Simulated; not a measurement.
# Dielectric function of Cu₂ZnSnS₄

Cu₂ZnSnS₄, tetragonal, space group I4̄ (No. 82), a = 5.434 Å and c = 10.850 Å. The run used r²SCAN, from independent transitions between the bands, on a mesh of 6 × 6 × 6 k-points, with Gaussian lines of 0.25 eV full width.

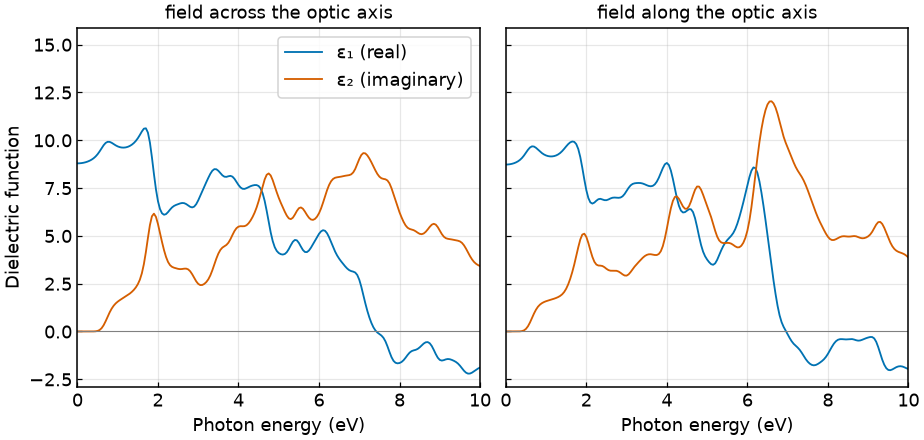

The curve of ε₁ starts from ε∞ = 8.79 with the field across the optic axis, which gives a refractive index of 2.96 for light well below the gap. ε₂ is largest at 7.1 eV, where it reaches 9.33, with further clear peaks at 1.9, 4.7 and 5.5 eV. ε₁ turns negative at 7.4 eV. With the field along the optic axis, ε₁ starts from 8.73 (an index of 2.95). ε₂ is largest at 6.6 eV, where it reaches 12.0, with further clear peaks at 1.9, 4.8 and 9.3 eV. ε₁ turns negative at 7.0 eV. The smallest vertical gap on the mesh is 0.60 eV.

Weak waves in the curves can still stem from the k-mesh. The attraction between electron and hole is left out; it would move strength to lower energies. Local fields are left out too. Since r²SCAN tends to underestimate gaps, a measured spectrum probably starts at higher energy, and what the run absorbs below the true gap is an error of the functional. Spin–orbit coupling, sizeable for Sn, isn't included.

Unless a measurement is named, the values are calculated.

Cost of the run (SCF and optical response, r2SCAN, ZnCu2SnS4, 8 atoms, k-mesh 6×6×6, cutoff 500 eV, dense mesh 6×6×6): 4.8 min of wall time on 4 threads of Arm Neoverse V2, shared host.
